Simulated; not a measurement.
# AlH3 (R-3c): Mn_Al, q = +1

One charge state (+1) of a substitutional impurity in AlH3 (R-3c), run in a cell of 64 host atoms with 1 Al taken out and 1 Mn put in.

Calculated with an electronic-structure code; plane-wave PAW DFT, LDA; relaxation and single points of a defect supercell at fixed charge in a uniform background.

In doubt: warnings of the run leave room for a lower electronic state, so energies may not be the lowest and differences between runs may mislead.

## (1) The structure

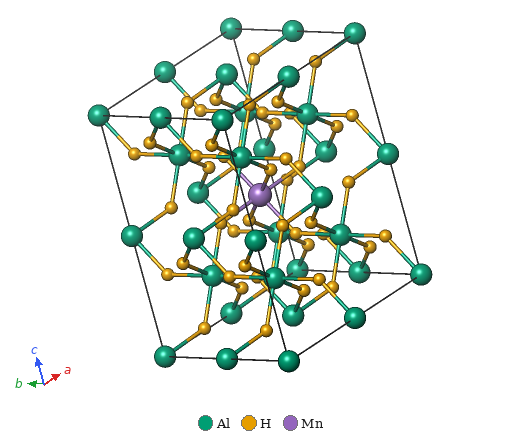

The starting structure, seen slightly off an axis (aluminium teal, hydrogen orange, manganese purple). Bonds to atoms that aren't drawn are left out. Some periodic images of atoms are drawn too.

The cell holds 64 atoms: 15 Al, 48 H and 1 Mn. Cell: a = 9.236 Å, b = 9.236 Å, c = 9.236 Å, α = 55.4°, β = 55.4°, γ = 55.4°. It derives from AlH3 (space group R-3c). Nearest the centre at fractional (0.500, 0.500, 0.500): Mn58 at 0.00 Å, H56 at 1.71 Å, H13 at 1.71 Å, H23 at 1.71 Å, H28 at 1.71 Å, H38 at 1.71 Å, H43 at 1.71 Å, H27 at 3.04 Å. The cell carries charge +1.

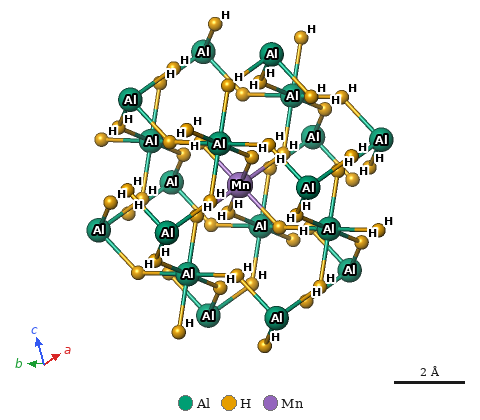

The atoms within 5 Å of the centre.

Screening for the image-charge correction: ε∞ = (5.15, 5.15, 5.35), ε0 = (11.67, 11.67, 14.54), computed on the host (DFPT, LDA).

The cell's shortest repeat is 8.6 Å.

The total moment is held at 1 μB.

## (2) Relaxing the atoms, LDA

Random displacements of about 0.05 Å break the site symmetry at the start, so that the relaxation can reach a distorted minimum if there is one. Forces are taken at the zone centre alone. The cell holds 1 electron fewer than the neutral one, with a uniform background that keeps it neutral on the whole. The electron count is odd, so at least one spin is unpaired; this run locks the moment at 1 μB.

A first try with fixed occupations did not converge (108 cycles in all, 52 s). This run has a Fermi–Dirac width of 0.01 eV.

qp1_M1.relax_smeared/input.yaml reads:

```yaml
crystal:
  lattice:
    - [4.29437445, 2.47935828, 7.79164247]
    - [-4.29437445, 2.47935828, 7.79164247]
    - [0.0, -4.95871645, 7.7916425]
  atoms:
    - { symbol: Al, position: [0.25, 0.25, 0.25] }
    - { symbol: Al, position: [0.0, 0.0, 0.0] }
    - { symbol: H, position: [0.20360754, 0.375, 0.04639246] }
    - { symbol: H, position: [0.375, 0.04639246, 0.20360754] }
    - { symbol: H, position: [0.45360754, 0.29639246, 0.125] }
    - { symbol: H, position: [0.125, 0.45360754, 0.29639246] }
    - { symbol: H, position: [0.29639246, 0.125, 0.45360754] }
    - { symbol: H, position: [0.04639246, 0.20360754, 0.375] }
    - { symbol: Al, position: [0.25, 0.25, 0.75] }
    - { symbol: Al, position: [0.0, 0.0, 0.5] }
    - { symbol: H, position: [0.20360754, 0.375, 0.54639246] }
    - { symbol: H, position: [0.375, 0.04639246, 0.70360754] }
    - { symbol: H, position: [0.45360754, 0.29639246, 0.625] }
    - { symbol: H, position: [0.125, 0.45360754, 0.79639246] }
    - { symbol: H, position: [0.29639246, 0.125, 0.95360754] }
    - { symbol: H, position: [0.04639246, 0.20360754, 0.875] }
    - { symbol: Al, position: [0.25, 0.75, 0.25] }
    - { symbol: Al, position: [0.0, 0.5, 0.0] }
    - { symbol: H, position: [0.20360754, 0.875, 0.04639246] }
    - { symbol: H, position: [0.375, 0.54639246, 0.20360754] }
    - { symbol: H, position: [0.45360754, 0.79639246, 0.125] }
    - { symbol: H, position: [0.125, 0.95360754, 0.29639246] }
    - { symbol: H, position: [0.29639246, 0.625, 0.45360754] }
    - { symbol: H, position: [0.04639246, 0.70360754, 0.375] }
    - { symbol: Al, position: [0.25, 0.75, 0.75] }
    - { symbol: Al, position: [0.0, 0.5, 0.5] }
    - { symbol: H, position: [0.20360754, 0.875, 0.54639246] }
    - { symbol: H, position: [0.375, 0.54639246, 0.70360754] }
    - { symbol: H, position: [0.45360754, 0.79639246, 0.625] }
    - { symbol: H, position: [0.125, 0.95360754, 0.79639246] }
    - { symbol: H, position: [0.29639246, 0.625, 0.95360754] }
    - { symbol: H, position: [0.04639246, 0.70360754, 0.875] }
    - { symbol: Al, position: [0.75, 0.25, 0.25] }
    - { symbol: Al, position: [0.5, 0.0, 0.0] }
    - { symbol: H, position: [0.70360754, 0.375, 0.04639246] }
    - { symbol: H, position: [0.875, 0.04639246, 0.20360754] }
    - { symbol: H, position: [0.95360754, 0.29639246, 0.125] }
    - { symbol: H, position: [0.625, 0.45360754, 0.29639246] }
    - { symbol: H, position: [0.79639246, 0.125, 0.45360754] }
    - { symbol: H, position: [0.54639246, 0.20360754, 0.375] }
    - { symbol: Al, position: [0.75, 0.25, 0.75] }
    - { symbol: Al, position: [0.5, 0.0, 0.5] }
    - { symbol: H, position: [0.70360754, 0.375, 0.54639246] }
    - { symbol: H, position: [0.875, 0.04639246, 0.70360754] }
    - { symbol: H, position: [0.95360754, 0.29639246, 0.625] }
    - { symbol: H, position: [0.625, 0.45360754, 0.79639246] }
    - { symbol: H, position: [0.79639246, 0.125, 0.95360754] }
    - { symbol: H, position: [0.54639246, 0.20360754, 0.875] }
    - { symbol: Al, position: [0.75, 0.75, 0.25] }
    - { symbol: Al, position: [0.5, 0.5, 0.0] }
    - { symbol: H, position: [0.70360754, 0.875, 0.04639246] }
    - { symbol: H, position: [0.875, 0.54639246, 0.20360754] }
    - { symbol: H, position: [0.95360754, 0.79639246, 0.125] }
    - { symbol: H, position: [0.625, 0.95360754, 0.29639246] }
    - { symbol: H, position: [0.79639246, 0.625, 0.45360754] }
    - { symbol: H, position: [0.54639246, 0.70360754, 0.375] }
    - { symbol: Al, position: [0.75, 0.75, 0.75] }
    - { symbol: Mn, position: [0.5, 0.5, 0.5], spin: 1.0 }
    - { symbol: H, position: [0.70360754, 0.875, 0.54639246] }
    - { symbol: H, position: [0.875, 0.54639246, 0.70360754] }
    - { symbol: H, position: [0.95360754, 0.79639246, 0.625] }
    - { symbol: H, position: [0.625, 0.95360754, 0.79639246] }
    - { symbol: H, position: [0.79639246, 0.625, 0.95360754] }
    - { symbol: H, position: [0.54639246, 0.70360754, 0.875] }
  host:
    repeats: [2, 2, 2]
    atoms:
      - { symbol: Al, position: [0.5, 0.5, 0.5] }
      - { symbol: Al, position: [0.0, 0.0, 0.0] }
      # ... 6 more atoms of the perfect host
total_charge: 1
basis:
  ecutwfc: 420
  xc_grid: 2
hamiltonian:
  xc: lda
kpoints:
  mp_grid: { grid: [1, 1, 1] }
magnetization:
  spin_polarized: true
  initial_magnetization: 1
  spin_locking: { lock_magnetization: hard }
scf:
  occupations: { method: fermi_dirac, width: 0.01 }
  max_iter: 60
output:
  forces: true
  charged_corrections:
    epsilon: [5.15, 5.15, 5.35]
    static_epsilon: [11.67, 11.67, 14.54]
    defect_position: [0.5, 0.5, 0.5]
relax:
  f_tol: 0.02
  max_steps: 80
  random_displacement: { amplitude: 0.05, seed: 9409 }
checkpoint:
  write: "../qp1_M1.relax_smeared.run"
  compress: false
  write_wavefunctions: true
  write_every: 100000
```

Command:

```console
$ dft run input.yaml --threads 2 --pin off --max-ram 3768MiB --backend cpu --events-out ev --progress --plain --runs-dir out
```

Numbers of over 12 decimals in the logs are rounded to 6 here.

Output:

```text
[... repeated set-up lines and file paths are left out, and long positions are rounded to six places ...]
Engine: dft, aarch64-unknown-linux-gnu
Pseudopotentials: kind: paw
Pseudopotential: Al, paw, valence charge 3, recommended cutoff 420 eV (normal), Al.paw
Pseudopotential: H, paw, valence charge 1, recommended cutoff 420 eV (normal), H.paw
Pseudopotential: Mn, paw, valence charge 15, recommended cutoff 420 eV (normal), Mn.paw
Functional definition: SPW92
  exchange = slater_x
  correlation = pw_c
Crystal: 64 atoms, lattice volume = 497.759 Å³
Basis set: ecut = 420 eV, 9777 PW (Γ), exchange–correlation on 128×128×128 points (8 copies of the dense FFT grid, shifted against one another)
Bands: 118, of which v1, the nominal top of the filled ones, is band 54 counted from 1 (53 counted from 0)
Symmetry: 1 space group operations
k-points: 1
Non-local potential: Al, projectors of the file, l = 0: 2, l = 1: 2, l = 2: 1
Non-local potential: H, projectors of the file, l = 0: 2, l = 1: 1
Non-local potential: Mn, projectors of the file, l = 0: 3, l = 1: 2, l = 2: 3, l = 3: 1
PAW form: soft (Blöchl's): semilocal exchange-correlation on the pseudo side does not see the compensation charge
PAW frozen core: Al, regenerated for the run's functional, and the local potential with it (the file was generated under x = pbe(κ = 0.804, μ = 0.219515), c = pbe(β = 0.066725))
PAW frozen core: Mn, regenerated for the run's functional, and the local potential with it (the file was generated under x = pbe(κ = 0.804, μ = 0.219515), c = pbe(β = 0.066725))
PAW one-centre angular grid: Al, 110 points (default); XC on 64 Gauss nodes
PAW one-centre angular grid: H, 110 points (default); XC on 64 Gauss nodes
PAW one-centre angular grid: Mn, 590 points (default); XC on 64 Gauss nodes
Initial density: superposition of atomic densities (chi_scale 0.1, normalization cell, long waves kept (reshape's long-wave potential 0.02 eV rms))
Starting moments: Σ|m| = 1 μB on 1 of 64 sites
Initial wavefunctions: pseudopotential atomic-orbital guess
Functional: x = slater, c = lda
SCF iter   1: F=—  HF=-12294.772594 eV  |F-HF|=—  |Δ(HF+E_count)|=         —  Δρ=4.69e-2 (↑4.60e-2 ↓4.69e-2)  dr2=2.85e1  dr2_m=1.05e0  M=1.000 μB ∫|m|=1.755 μB  β_m=0.30  ethr=3.10e-3  ⟨swp⟩=5.0  Hψ=970  notcnv=0  defer=98
preconditioner: auto → Resta (q_TF=auto, 2.112 Å⁻¹)  ε∞=3.1  [insulator: Δε(μ)=0.603 eV  Ē_g=11.406 eV  σ=0.010 eV  W_gap=1.00  n_scr=70 (ndim 8)  ℏωp=16.6 eV  f_vac=0.000  D(μ)=0.00/eV (n_scr^D=0)  ε∞_Penn≈3.1]
spin=Collinear: Resta preconditioning applied to the charge; magnetization (m = ρ↑ − ρ↓) channel mixes plain (no charge-response kernel on spin).
SCF iter   2: F=—  HF=-12288.515659 eV  |F-HF|=—  |Δ(HF+E_count)|=    6.26e0  Δρ=3.10e-2 (↑3.06e-2 ↓3.10e-2)  dr2=1.33e1  dr2_m=4.55e-1  M=1.000 μB ∫|m|=1.878 μB  β_m=0.56  ethr=3.10e-3  ⟨swp⟩=2.0  Hψ=350  notcnv=0  defer=120
SCF iter   3: F=—  HF=-12285.066539 eV  |F-HF|=—  |Δ(HF+E_count)|=    3.45e0  Δρ=2.08e-2 (↑2.08e-2 ↓1.69e-2)  dr2=6.46e0  dr2_m=7.36e-2  M=1.000 μB ∫|m|=1.916 μB  β_m=0.46  ethr=3.10e-3  ⟨swp⟩=3.0  Hψ=362  notcnv=0  defer=120
SCF iter   4: F=—  HF=-12283.903779 eV  |F-HF|=—  |Δ(HF+E_count)|=    1.16e0  Δρ=2.57e-3 (↑2.57e-3 ↓2.37e-3)  dr2=5.96e-2  dr2_m=5.11e-3  M=1.000 μB ∫|m|=2.056 μB  β_m=0.73  ethr=3.10e-3  ⟨swp⟩=2.0  Hψ=388  notcnv=0  defer=120
SCF iter   5: F=—  HF=-12283.907778 eV  |F-HF|=—  |Δ(HF+E_count)|=         —  Δρ=2.41e-3 (↑2.41e-3 ↓9.45e-4)  dr2=1.76e-2  dr2_m=1.20e-2  M=1.000 μB ∫|m|=2.190 μB  β_m=0.73  ethr=5.57e-5  ⟨swp⟩=4.5  Hψ=399  notcnv=0  defer=108
Mixer restart at iter 5: flushing history
SCF iter   6: F=—  HF=-12283.909601 eV  |F-HF|=—  |Δ(HF+E_count)|=   1.82e-3  Δρ=1.56e-3 (↑1.56e-3 ↓1.40e-3)  dr2=4.52e-2  dr2_m=1.74e-4  M=1.000 μB ∫|m|=2.164 μB  β_m=0.59  ethr=1.65e-5  ⟨swp⟩=3.0  Hψ=377  notcnv=0  defer=108
SCF iter   7: F=—  HF=-12283.907222 eV  |F-HF|=—  |Δ(HF+E_count)|=   2.38e-3  Δρ=1.25e-3 (↑1.25e-3 ↓2.11e-4)  dr2=6.72e-3  dr2_m=2.23e-3  M=1.000 μB ∫|m|=2.205 μB  β_m=0.59  ethr=1.65e-5  ⟨swp⟩=3.0  Hψ=383  notcnv=0  defer=114
SCF iter   8: F=—  HF=-12283.906614 eV  |F-HF|=—  |Δ(HF+E_count)|=   6.08e-4  Δρ=3.83e-4 (↑3.83e-4 ↓1.30e-4)  dr2=4.77e-4  dr2_m=2.79e-4  M=1.000 μB ∫|m|=2.208 μB  β_m=0.72  ethr=6.28e-6  ⟨swp⟩=2.0  Hψ=269  notcnv=0  defer=114
SCF iter   9: F=—  HF=-12283.906576 eV  |F-HF|=—  |Δ(HF+E_count)|=         —  Δρ=8.68e-5 (↑5.93e-5 ↓8.68e-5)  dr2=3.92e-6  dr2_m=2.32e-5  M=1.000 μB ∫|m|=2.206 μB  β_m=1.00  ethr=4.46e-7  ⟨swp⟩=2.0  Hψ=295  notcnv=0  defer=114
Mixer restart at iter 9: flushing history
SCF iter  10: F=—  HF=-12294.310487 eV  |F-HF|=—  |Δ(HF+E_count)|=         —  Δρ=5.00e-2 (↑4.92e-2 ↓5.00e-2)  dr2=5.05e-1  dr2_m=1.11e1  M=1.000 μB ∫|m|=7.507 μB  β_m=1.00  ethr=4.67e-5  ⟨swp⟩=4.5  Hψ=507  notcnv=0  defer=114
Mixer restart at iter 10: flushing history
SCF iter  11: F=—  HF=-12285.318133 eV  |F-HF|=—  |Δ(HF+E_count)|=         —  Δρ=4.42e-2 (↑3.88e-2 ↓4.42e-2)  dr2=1.13e0  dr2_m=7.73e0  M=1.000 μB ∫|m|=2.889 μB  β_m=0.72  ethr=4.67e-5  ⟨swp⟩=4.0  Hψ=498  notcnv=0  defer=114
Mixer restart at iter 11: flushing history
SCF iter  12: F=—  HF=-12284.153176 eV  |F-HF|=—  |Δ(HF+E_count)|=    1.16e0  Δρ=2.37e-2 (↑2.37e-2 ↓1.32e-2)  dr2=6.48e-1  dr2_m=1.54e0  M=1.000 μB ∫|m|=2.346 μB  β_m=0.86  ethr=4.67e-5  ⟨swp⟩=5.0  Hψ=450  notcnv=0  defer=108
SCF iter  13: F=—  HF=-12284.767331 eV  |F-HF|=—  |Δ(HF+E_count)|=         —  Δρ=4.02e-2 (↑4.02e-2 ↓1.34e-2)  dr2=1.43e1  dr2_m=1.22e0  M=1.000 μB ∫|m|=3.316 μB  β_m=0.86  ethr=4.67e-5  ⟨swp⟩=4.0  Hψ=550  notcnv=0  defer=108
Mixer restart at iter 13: flushing history
SCF iter  14: F=—  HF=-12282.146420 eV  |F-HF|=—  |Δ(HF+E_count)|=    2.62e0  Δρ=6.74e-2 (↑6.74e-2 ↓4.01e-2)  dr2=6.79e1  dr2_m=9.25e-1  M=1.000 μB ∫|m|=2.236 μB  β_m=0.58  ethr=4.67e-5  ⟨swp⟩=5.5  Hψ=579  notcnv=0  defer=118  recentre
SCF iter  15: F=—  HF=-12283.995284 eV  |F-HF|=—  |Δ(HF+E_count)|=    1.85e0  Δρ=9.46e-3 (↑9.46e-3 ↓7.59e-3)  dr2=9.05e-2  dr2_m=3.19e-1  M=1.000 μB ∫|m|=2.206 μB  β_m=0.43  ethr=4.67e-5  ⟨swp⟩=4.0  Hψ=654  notcnv=0  defer=108
SCF iter  16: F=—  HF=-12283.998841 eV  |F-HF|=—  |Δ(HF+E_count)|=   3.56e-3  Δρ=9.75e-3 (↑9.75e-3 ↓5.32e-3)  dr2=1.74e-1  dr2_m=2.46e-1  M=1.000 μB ∫|m|=2.172 μB  β_m=0.67  ethr=4.67e-5  ⟨swp⟩=2.5  Hψ=349  notcnv=0  defer=108
SCF iter  17: F=—  HF=-12283.909298 eV  |F-HF|=—  |Δ(HF+E_count)|=   8.95e-2  Δρ=1.26e-3 (↑1.26e-3 ↓1.24e-3)  dr2=9.06e-3  dr2_m=6.02e-3  M=1.000 μB ∫|m|=2.208 μB  β_m=0.60  ethr=4.67e-5  ⟨swp⟩=2.5  Hψ=395  notcnv=0  defer=114
[...]
relax step  12: F+E_penalty+E_count = -12286.07402202 eV  Δ(F+E_penalty+E_count) = +4.739e-3 eV  max|allowed force component| = 3.840e-1 eV/Å  Δτ_max = 0.1797 Å  (7 SCF iters, dr2 threshold 6.67e-5 eV, rejected (line search))
relax step  13: F+E_penalty+E_count = -12286.16114334 eV  Δ(F+E_penalty+E_count) = -8.238e-2 eV  max|allowed force component| = 6.307e-2 eV/Å  Δτ_max = 0.0868 Å  (9 SCF iters, accepted)
relax step  14: F+E_penalty+E_count = -12286.17047972 eV  Δ(F+E_penalty+E_count) = -9.336e-3 eV  max|allowed force component| = 4.902e-2 eV/Å  Δτ_max = 0.0585 Å  (8 SCF iters, accepted)
relax step  15: F+E_penalty+E_count = -12286.17322091 eV  Δ(F+E_penalty+E_count) = -2.741e-3 eV  max|allowed force component| = 2.735e-2 eV/Å  Δτ_max = 0.0149 Å  (8 SCF iters, accepted)
relax step  16: F+E_penalty+E_count = -12286.16966255 eV  Δ(F+E_penalty+E_count) = +3.558e-3 eV  max|allowed force component| = 6.321e-2 eV/Å  Δτ_max = 0.1071 Å  (7 SCF iters, rejected (line search))
SCF iter   1: F=—  HF=-12286.177411 eV  |F-HF|=—  |Δ(HF+E_count)|=         —  Δρ=1.21e-3 (↑1.19e-3 ↓1.21e-3)  dr2=1.37e-2  dr2_m=1.55e-3  M=1.000 μB ∫|m|=1.327 μB  β_m=0.65  ethr=9.39e-5  ⟨swp⟩=5.5  Hψ=658  notcnv=0  defer=107
SCF iter   2: F=—  HF=-12286.174788 eV  |F-HF|=—  |Δ(HF+E_count)|=   2.62e-3  Δρ=4.28e-4 (↑4.27e-4 ↓4.28e-4)  dr2=1.44e-3  dr2_m=2.04e-4  M=1.000 μB ∫|m|=1.328 μB  β_m=0.62  ethr=1.28e-5  ⟨swp⟩=2.0  Hψ=279  notcnv=0  defer=121
SCF iter   3: F=—  HF=-12286.174536 eV  |F-HF|=—  |Δ(HF+E_count)|=   2.52e-4  Δρ=6.91e-5 (↑6.91e-5 ↓6.79e-5)  dr2=4.70e-5  dr2_m=3.92e-6  M=1.000 μB ∫|m|=1.329 μB  β_m=0.71  ethr=1.34e-6  ⟨swp⟩=2.0  Hψ=269  notcnv=0  defer=121
SCF iter   4: F=—  HF=-12286.174533 eV  |F-HF|=—  |Δ(HF+E_count)|=   3.74e-6  Δρ=2.11e-5 (↑2.11e-5 ↓2.09e-5)  dr2=6.96e-6  dr2_m=3.51e-8  M=1.000 μB ∫|m|=1.329 μB  β_m=0.68  ethr=4.39e-8  ⟨swp⟩=2.0  Hψ=343  notcnv=0  defer=121
SCF iter   5: F=—  HF=-12286.174532 eV  |F-HF|=—  |Δ(HF+E_count)|=   7.60e-7  Δρ=1.43e-5 (↑1.43e-5 ↓6.82e-6)  dr2=1.32e-6  dr2_m=1.06e-7  M=1.000 μB ∫|m|=1.329 μB  β_m=0.62  ethr=6.50e-9  ⟨swp⟩=2.0  Hψ=343  notcnv=0  defer=121
SCF iter   6: F=—  HF=-12286.174531 eV  |F-HF|=—  |Δ(HF+E_count)|=   4.30e-7  Δρ=3.85e-6 (↑3.85e-6 ↓2.05e-6)  dr2=7.92e-8  dr2_m=1.52e-8  M=1.000 μB ∫|m|=1.329 μB  β_m=0.78  ethr=1.24e-9  ⟨swp⟩=2.0  Hψ=342  notcnv=0  defer=121
SCF iter   7: F=-12286.174531 eV  HF=-12286.174531 eV  |F-HF|=2.57e-8  |Δ(HF+E_count)|=   3.74e-9  Δρ=1.35e-6 (↑6.11e-7 ↓1.35e-6)  dr2=3.08e-8  dr2_m=9.14e-10  M=1.000 μB ∫|m|=1.329 μB  ethr=7.41e-11  ⟨swp⟩=2.0  Hψ=587  notcnv=0
SCF 17 converged in 7 iterations: F = -12286.174531 eV  dr2 = 3.08e-8
relax step  17: F+E_penalty+E_count = -12286.17453134 eV  Δ(F+E_penalty+E_count) = -1.310e-3 eV  max|allowed force component| = 1.188e-2 eV/Å  Δτ_max = 0.0463 Å  (7 SCF iters, accepted)
NSCF: frozen V_eff on 1 k-points
the band table was solved once a step of the walk had ended and its energy, with any forces and stress, was formed, with the checks that follow a solve (1412 applications of the Hamiltonian). They found nothing against the state; [...]
SCF converged after 7 iterations
Stability checked in part: among states of this total moment the steps that led to this state did not find it unstable. No probe was made; neither looks for a lower state of another moment (fixed_total_moment; see scf.lower_state_search)
Magnetization: 1.0000 μB (54.0000 up, 53.0000 down)
Absolute magnetization: 1.3308 μB (∫|ρ↑−ρ↓|, with the PAW one-centre terms)
Spin contamination: 0.0214 ħ² per cell (⟨S²⟩ above its minimum at these occupations)
Per-site moments (μB) at R_I (Å): [(-0.000386917, 0.711120), (-6.895118601599626e-5, 0.700234), (0.000233202, 0.713270), [... 61 left out ...]
Free energy (F): -12286.174531 eV
Harris-Foulkes:  -12286.174531 eV  (|F-HF|=2.57e-8)
Internal energy: -12286.174531 eV  (E = F + TS)
E sigma→0 (E₀):  -12286.174531 eV
Fermi energy:    3.363077 (↑ 3.496046, ↓ 3.363077) eV
--- Per-component energies (eV) ---
  E_band       = -543.658734
  E_kinetic    = 1318.303133
  E_local      = -4499.843919  (includes V_loc(G=0)·N_el)
  E_nonlocal   = 458.047073
  E_hartree    = 1848.690522
  E_xc         = -1125.397832
  E_vxc        = -1137.257877  (∫ρ·V_xc dr)
  E_paw        = -7909.005502  (= ΣΔE_a)
  E_vpaw       = -380.242749  (= ΣTr[D̂ρ^β])
  E_aug_tail   = -0.058919  (compensation charges beyond the density's cutoff)
  E_ewald      = -2378.128788
  E_core_change = 1.219701  (= ΣΔE_core)
  E_smearing   = -0.000000  (= −TS)
  E_closure    = 0.000000  (closes the sum)
  E_deformation_potential = 11.172947  (in the stress; not in F)
  Σ components = -12286.174531   (vs F -12286.174531, Δ=0.00e0)
--- Forces (eV/Å), atoms counted from 1 ---
  atom   1  Al    -0.00077830    -0.00190249    -0.00122104
  atom   2  Al    -0.00078785    -0.00883126    -0.00280860
  [... 10 atoms left out ...]
  atom  13  H      0.00111327    -0.00324949     0.00334900
  [... 9 atoms left out ...]
  atom  23  H     -0.00097812    -0.00104362     0.00260513
  [... 3 atoms left out ...]
  atom  27  H     -0.00250821     0.00152418     0.00032151
  atom  28  H      0.00528758    -0.00317564    -0.00286811
  [... 9 atoms left out ...]
  atom  38  H      0.00427576     0.00400636    -0.00466949
  atom  39  H      0.00115317     0.00145372    -0.00126616
  [... 3 atoms left out ...]
  atom  43  H      0.00140826    -0.00442501     0.00009810
  [... 8 atoms left out ...]
  atom  52  H     -0.00415054    -0.00455355     0.00110981
  [... 3 atoms left out ...]
  atom  56  H     -0.00224860    -0.00556292    -0.00264161
  [... 1 atom left out ...]
  atom  58  Mn    -0.00145322     0.01187683     0.00405427
  [... 6 atoms left out ...]
  max |Σ_I F_I| component: 1.67e-5 eV/Å
--- Charged-cell corrections in eV (Makov–Payne, q = +1.000 e, ε = [11.670, 11.670, 14.540]) ---
  F (periodic)     = -12286.174531  (uncorrected; the corrections below are reported, never added to it)
  E_corr1          = +0.208954  (monopole, q²α_M/2ε̄L, of the cell on which ε is isotropic)
  F Makov-Payne    = -12285.965577  (F + E_corr1; no measured alignment; for a localised charge, not one spread in a band: unchecked)
  no potential alignment in this run, which stands beside a crystal: run the host's input off dft write-host-input, and read the two finished runs by dft place-levels (neither reads a slab, a wire or a sheet, whose cell leaves a vacuum)
--- Band table (eV) ---
  k-point 0 ↑: bands = ["-75.4822", "-45.0885", "-44.4076", "-44.3762", [... 110 left out ...] "13.2049", "13.3843", "13.4735", "13.5081"]
  k-point 0 ↓: bands = ["-74.4815", "-43.9180", "-43.6445", "-43.4011", [... 110 left out ...] "13.2165", "13.3904", "13.4914", "13.5139"]
--- Relaxed structure (17 steps of the walk, 15 accepted, 0 SCFs on fresh bases) ---
  F+E_penalty+E_count = -12286.17453134 eV   max|allowed force component| = 1.188e-2 eV/Å
  atoms:
    - { symbol: Al, position: [0.249208, 0.259871, 0.246310] }
    - { symbol: Al, position: [-0.019155, 0.011846, -0.006300] }
    [... 10 atoms left out ...]
    - { symbol: H, position: [0.447363, 0.304763, 0.596559] }
    [... 9 atoms left out ...]
    - { symbol: H, position: [0.369912, 0.583306, 0.472440] }
    [... 3 atoms left out ...]
    - { symbol: H, position: [0.214454, 0.883366, 0.537990] }
    - { symbol: H, position: [0.369227, 0.532672, 0.699484] }
    [... 9 atoms left out ...]
    - { symbol: H, position: [0.621086, 0.445673, 0.336451] }
    - { symbol: H, position: [0.798744, 0.101823, 0.464826] }
    [... 3 atoms left out ...]
    - { symbol: H, position: [0.748532, 0.400582, 0.482870] }
    [... 8 atoms left out ...]
    - { symbol: H, position: [0.900833, 0.541760, 0.203816] }
    [... 3 atoms left out ...]
    - { symbol: H, position: [0.552369, 0.643234, 0.416159] }
    [... 1 atom left out ...]
    - { symbol: Mn, position: [0.535862, 0.437646, 0.546705] }
    [... 6 atoms left out ...]
```

The job ended after 2.2 min (2 threads of Arm Neoverse V2, shared host; peak memory 0.73 GiB).

(Continued in part 2 of 2.)

[Logs are printed without paths, hosts, clocks, repeated set-up lines and the standing remarks that a program may print on its own settings, such as how far it seeks lower states.]

[Hosts, paths, dates, database ids (printed as entryN), source tags and the programs' standing remarks are cut or masked in the printed files.]

[A defect's name tells the site on which it was built; relaxed atoms can leave that site.]

[For some hosts the program warned that the k-mesh of the response run may be too coarse for force constants and the static dielectric constant; such warnings are not shown here.]
